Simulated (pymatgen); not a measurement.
# Site occupancy in a powder pattern: K for Li in Li₂CoGeO₄

Li₂CoGeO₄ (space group Pc, No. 7), with a = 5.106 Å, b = 5.524 Å, c = 8.214 Å and β = 128.4° (computed by DFT). Kinematic patterns for neutrons of 1.594 Å, with 50 % of the Li atoms replaced at random by K. Each pattern is scaled to its strongest line.

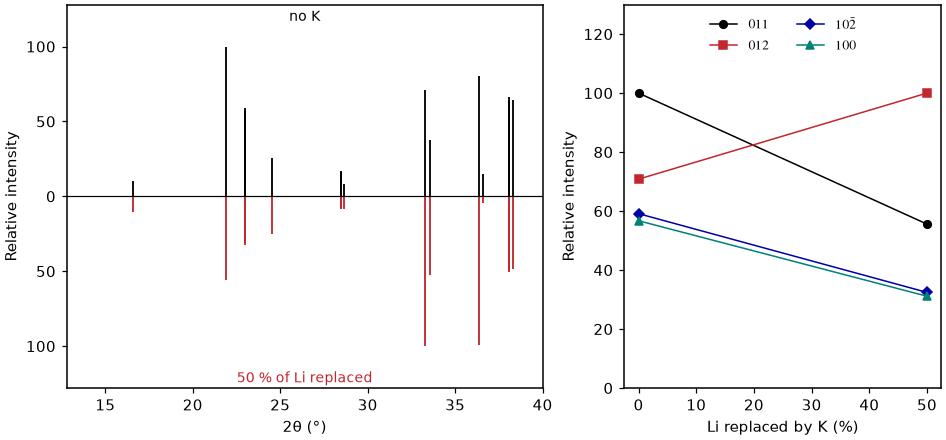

(011) at 21.91° changes most, from 100 % of the strongest line to 56 %. For neutrons Li has a scattering length of −1.9 fm and K one of 3.7 fm, so the site's average goes to 0.9 fm. The cell was kept fixed, so the lines stay where they are; in a real solid solution the lattice constants would change too and shift them. The structure is taken as given: this run doesn't tell whether it is the form that the compound takes at room conditions.

Wall times of the underlying runs (pymatgen, neutron powder pattern, Li2CoGeO4): 2 runs, 2.7 s each, on 1 thread of Arm Neoverse N1, shared host.
